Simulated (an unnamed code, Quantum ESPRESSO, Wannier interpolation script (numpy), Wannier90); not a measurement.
# Pt: cost and accuracy of the Hall conductivities, part 2 of 2

Aim: repeat the whole chain for Pt with tighter settings, and see what each step buys.

unnamed code; PBE, plane waves, spinors with spin–orbit coupling; Wannier interpolation.

So far. Step 8 (SCF on spinors, the unnamed code): The run, held to time reversal, converged; its Fermi energy lies at 23.67 eV on this program's zero. Step 8 (SCF on spinors, the unnamed code): Against the run before, the free energy moves by -41 meV an atom.

## Step 9: Overlaps and projections

Level of this step: PBE plane-wave DFT on spinors with spin-orbit coupling, norm-conserving fully relativistic potentials; Wannier functions (unnamed code).

The Wannier step is made anew for this run.

Trial orbitals: Pt 6s, Pt 6p and Pt 5d (18 spinor functions). The windows are counted from the Fermi energy of the run before: outer to 40.8 eV above it, frozen to 4.0 eV.

Contents of input.yaml:

```yaml
crystal:
  lattice:
    - [0.0, 1.9609, 1.9609]
    - [1.9609, 0.0, 1.9609]
    - [1.9609, 1.9609, 0.0]
  atoms:
    - { symbol: Pt, position: [0.0, 0.0, 0.0] }
kpoints:
  mp_grid: { grid: [12, 12, 12] }
scf:
  occupations: { method: fermi_dirac, width: 0.05 }
  n_extra_bands: 10
  max_iter: 120
hamiltonian:
  xc: pbe
  pseudopotentials: { kind: nc_fr }
magnetization:
  noncollinear: true
  spin_orbit: true
basis:
  ecutwfc: 1140.0
checkpoint:
  read: ck
  post_process_only: true
output:
  wannier:
    kmesh: [7, 7, 7]
    projections:
      - { species: Pt, l: s, shell: 6 }
      - { species: Pt, l: p, shell: 6 }
      - { species: Pt, l: d, shell: 5 }
    seedname: w
    disentanglement:
      window: [13.22, 64.43]
      frozen_window: [13.22, 27.67]
      conv_tol: 1.0e-07
      mix: 1.0
    minimise: true
    conv_tol: 1.0e-05
    max_iter: 1500
    write_tb: true
```

Command:

```
dft run input.yaml --threads 4 --pin off --max-ram 8192MiB --backend cpu --events-out ev --progress --plain --runs-dir out
```

Numbers of over 12 decimals in the logs are rounded to 6 here.

The log of the run:

```text
[...]
Pt: the file doesn't list 6p, so it is added from the neutral free atom
[...]
Crystal: 1 atoms, lattice volume = 15.080 Å³
Basis set: ecut = 1140 eV, 1363 PW (Γ)
Bands: 28, of which v1, the nominal top of the filled ones, is band 18 counted from 1 (17 counted from 0)
Symmetry: 48 space group operations + 48 with time reversal
[...]
k-points: 72 of 1728
[...]
k-point 0: bands = [... 14 lower, 20.3332, 20.3332, 22.1618, 22.1618, 22.1618, 22.1618, 38.1979, 38.1979, ... 6 higher]
  k-point 1: bands = [... 14 lower, 20.3838, 20.3838, 22.0599, 22.0599, 22.1536, 22.1536, 38.6232, 38.6232, ... 6 higher]
  k-point 2: bands = [... 14 lower, 20.6021, 20.6021, 21.8651, 21.8651, 22.2305, 22.2305, 39.3743, 39.3743, ... 6 higher]
  k-point 71: bands = [... 14 lower, 21.7057, 21.7057, 24.1587, 24.1587, 30.7230, 30.7230, 31.1036, 31.1036, ... 6 higher]
[...]
[key lines of the parts left out:]
Magnetization: |M| = 0.0000 μB,  M = (+0.0000, +0.0000, +0.0000) μB
Free energy (F): -3559.672779 eV
Fermi energy:    23.670411 eV
```

It took 37 s on 4 threads of Arm Neoverse V1, shared host; peak memory 1.3 GiB.

This step gave:

- gauge-invariant spread: 14.71 Å²
- total spread: 18.48 Å²
- line searches of the spread: 45
- subspace iterations: 87
- mean miss of frozen states between mesh points: 0.002888 eV

The run warns that some states missed the solver's threshold; the test on the path below shows whether that reached the model.

## Step 10: Sums over the zone

The script again builds its own model from the overlaps and sums it.

Contents of berry.in:

```
seed = w
model = projections
fermi_energy = 23.67041
temperature = 300
threads = 4
electrons = 10
meshes = 42 42 42  91 91 91  140 140 140
reduce_mesh = true
outer_window = 13.22 63.95
frozen_window = 13.22 27.67
subspace_iterations = 15
spread_steps = 150
start = atomic
broadening = 0.1
bands_file = bands.tsv
path = 0 0 0  0.5 0 0.5  0.625 0.25 0.625  0.375 0.375 0.75  0 0 0  0.5 0.5 0.5
check_window = 1.5
```

Command:

```
python berry.py berry.in
```

The log of the run:

```text
Wannier interpolation of Berry-phase quantities

 bands 44, functions 18, k-points 343 (7 7 7), neighbours 8
 states in the outer window: 32 to 34; frozen: 10 to 12
 subspace: Omega_I = 14.9489 A^2 after 15 iterations; least singular value of the projections 5.49e-02; spread descent 17 steps; share on the trial orbitals 0.9889
 total spread 24.1620 A^2
   n      centre (A)                     spread (A^2)
   1    0.0000    0.0000    0.0000     1.6342
   2    0.0000    0.0000    0.0000     1.6342
   3    0.0000    0.0000    0.0000     2.1355
   4    0.0000    0.0000    0.0000     2.1355
   5    0.0000    0.0000    0.0000     2.1356
   6    0.0000    0.0000    0.0000     2.1356
[...]
sums are averaged over 96 operations of the point group (48 with time reversal)
 Fermi level of the model for 10 electrons at 300 K: 23.6747 eV (+4 meV from the typed one)

 bands on the path within 1.5 eV of the Fermi level: miss against the run's own, r.m.s. 14.1 meV, largest 104 meV (478 levels)
 model ready after 19 s

 anomalous Hall conductivity at the Fermi level (S/cm)
   mesh            T = 0: yz          zx          xy    |  T: yz          zx          xy       seconds   points summed
   42   42   42          0.0         0.0         0.0  |         0.0         0.0         0.0      13.3     74088
   91   91   91          0.0         0.0         0.0  |         0.0         0.0         0.0       5.6     28812
  140  140  140          0.0         0.0         0.0  |         0.0         0.0         0.0      15.3     87808
 mesh 42 42 42: spin Hall z:xy x:yz y:zx    2182.3    2182.3    2182.3; orbital     585.7     585.7     585.7; Nernst   0.000   0.000   0.000
 mesh 91 91 91: spin Hall z:xy x:yz y:zx    2182.6    2182.6    2182.6; orbital     584.4     584.4     584.4; Nernst   0.000   0.000   0.000
 mesh 140 140 140: spin Hall z:xy x:yz y:zx    2181.8    2181.8    2181.8; orbital     584.5     584.5     584.5; Nernst   0.000   0.000   0.000
 largest part removed by the averaging on the shifted mesh 42 42 42 (noise of model and mesh): ahc 0, shc 1, ohc 2

 at the Fermi level, T = 300 K: states below 10.000, density of states 1.746 /eV a cell
[...]
plasma energies xx yy zz (eV):    7.531    7.531    7.531
[...]
spin Hall conductivity ((hbar/e) S/cm); rows current, columns field
   x         0.0        0.0        0.0
             0.0        0.0     2181.8
             0.0    -2181.8        0.0
   y         0.0        0.0    -2181.8
             0.0        0.0        0.0
          2181.8        0.0        0.0
   z         0.0     2181.8        0.0
         -2181.8        0.0        0.0
             0.0        0.0        0.0
 orbital (atom-centred) Hall conductivity ((hbar/e) S/cm); rows current, columns field
   x         0.0        0.0        0.0
             0.0        0.0      584.5
             0.0     -584.5        0.0
   y         0.0        0.0     -584.5
             0.0        0.0        0.0
           584.5        0.0        0.0
   z         0.0      584.5        0.0
          -584.5        0.0        0.0
             0.0        0.0        0.0
[...]
done after 53 s
```

Wall time 53 s (4 threads); peak memory 0.45 GiB.

The model follows the run's bands within 1.5 eV of the Fermi energy to 14 meV r.m.s. and 104 meV at worst, inside the 50 and 400 meV that were set as limits.

On the meshes from coarse to fine the spin Hall component z:xy at 300 K reads 2182, 2183 and 2182 (hbar/e) S/cm. The last step changes it by under 1 %, so at the Fermi energy the sum has settled for this model.

## Step 11: The runs together

| run | spin Hall conductivity ((hbar/e) S/cm) | miss along the path near the Fermi energy, r.m.s. (eV) | core-minutes |
| --- | --- | --- | --- |
| 910 eV, SCF 9×9×9, Wannier 6×6×6 | 2196 | 0.0128 | 4.6 |
| 1140 eV, SCF 12×12×12, Wannier 7×7×7 | 2182 | 0.0141 | 6.7 |

The runs together, line z:xy. The spin Hall conductivity, z:xy by shift of the Fermi energy, zero at the neutral filling; values in (hbar/e) S/cm:

| shift of the Fermi energy (eV) | 910 eV, SCF 9×9×9, Wannier 6×6×6 | 1140 eV, SCF 12×12×12, Wannier 7×7×7 |
| --- | --- | --- |
| -1.4 | -228 | -200 |
| -1.2 | 10.6 | 46.3 |
| -1.0 | 256 | 290 |
| -0.8 | 466 | 500 |
| -0.6 | 735 | 753 |
| -0.4 | 1035 | 1043 |
| -0.2 | 1626 | 1624 |
| 0.0 | 2196 | 2182 |
| 0.2 | 2103 | 2100 |
| 0.4 | 1792 | 1801 |
| 0.6 | 1445 | 1466 |
| 0.8 | 1123 | 1170 |
| 1.0 | 872 | 900 |
| 1.2 | 728 | 749 |
| 1.4 | 629 | 645 |

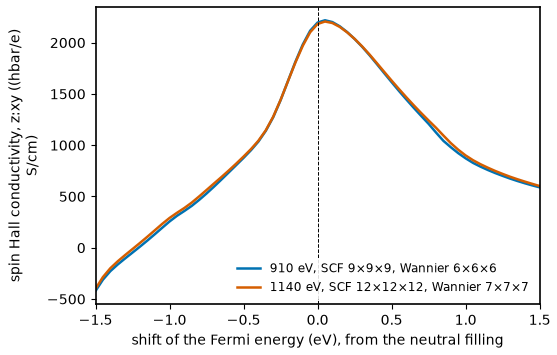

Spin Hall conductivity, z:xy against shift of the Fermi energy.

## Step 12: Outcome

```
spin Hall conductivity z:xy, 910 eV, SCF 9×9×9, Wannier 6×6×6     : 2196 (hbar/e) S/cm
spin Hall conductivity z:xy, 1140 eV, SCF 12×12×12, Wannier 7×7×7 : 2182 (hbar/e) S/cm
```

Runs whose values don't stand are left out. From the first to the last of the runs compared the spin Hall conductivity goes from 2196 to 2182 (hbar/e) S/cm, at 1.4 times the cost; the last two runs agree within 1 %. The key l_leaves_out is set in some of the runs alone, so the orbital Hall values in their logs rest on different operators. Even the last cutoff lies under the one recommended for the potentials. Only the intrinsic part is computed; wherever there are carriers, scattering adds side-jump and skew parts of either sign.

[Logs and program files are shortened in this print: banners, set-up blocks, solver, clock and traceback lines can be left out without a mark of their own.]

[Logs are printed without paths, hosts, clocks, repeated set-up lines and the standing remarks that a program may print on its own settings, such as how far it seeks lower states.]

[Hosts, paths, dates, database ids (printed as entryN), source tags and the programs' standing remarks are cut or masked in the printed files.]

[Where a cell is said to come from a database of computed structures, the database is the Materials Project.]

[Lattice constants of own cells that a recipe calls measured were typed without a cited source.]

[This study's Quantum ESPRESSO runs used version 7.5.]
